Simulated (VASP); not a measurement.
# Bi: density of states

Bi (space group Im3̄m, No. 229), a = 3.970 Å. An optB86b-vdW calculation by VASP (10 × 10 × 10 k-points). The cell was relaxed with optB86b-vdW. Zero is the Fermi level.

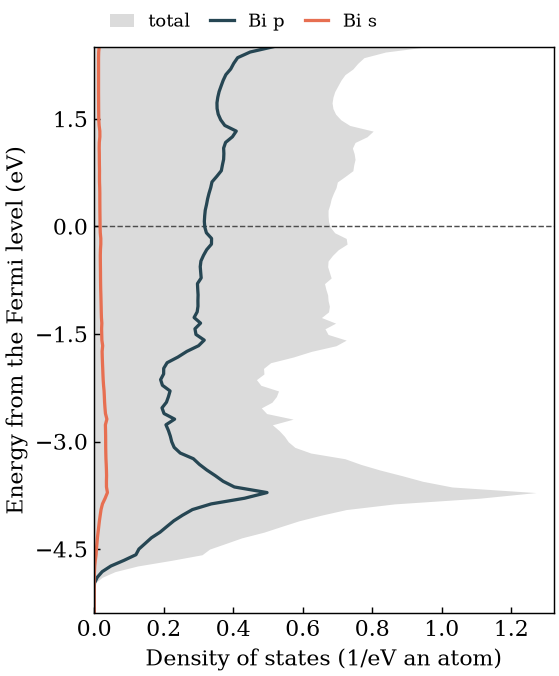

The density of states at the Fermi level is 0.68 per eV and atom. By $\gamma = \pi^2 k_B^2 N(E_F)/3$ this means an electronic heat capacity of 1.6 mJ/(mol K²) times the temperature, before electron–phonon coupling raises it. The filled states reach without a break from zero down to about −4.9 eV and hold 3 electrons an atom; taken together they are mainly Bi p (about 40 %). The run's other 12 electrons an atom lie deeper. The curves by orbital and the shares of the total count only what lies inside spheres round the atoms; the rest lies between them. Spin–orbit coupling is left out; with Bi in the crystal it would split and shift some of these bands. Bi normally takes another structure (R3̄m).

The underlying crystal structure is not the ambient form of Bi, or its cell was measured under non-ambient conditions.

The run (VASP, SCF and DOS, optB86b-vdW, Bi, 1 atom, k-mesh 10×10×10, cutoff 400 eV) took 19 s on 2 MPI ranks of Intel Xeon Platinum 8259CL at 2.50GHz (Skylake/Cascade Lake), shared host.
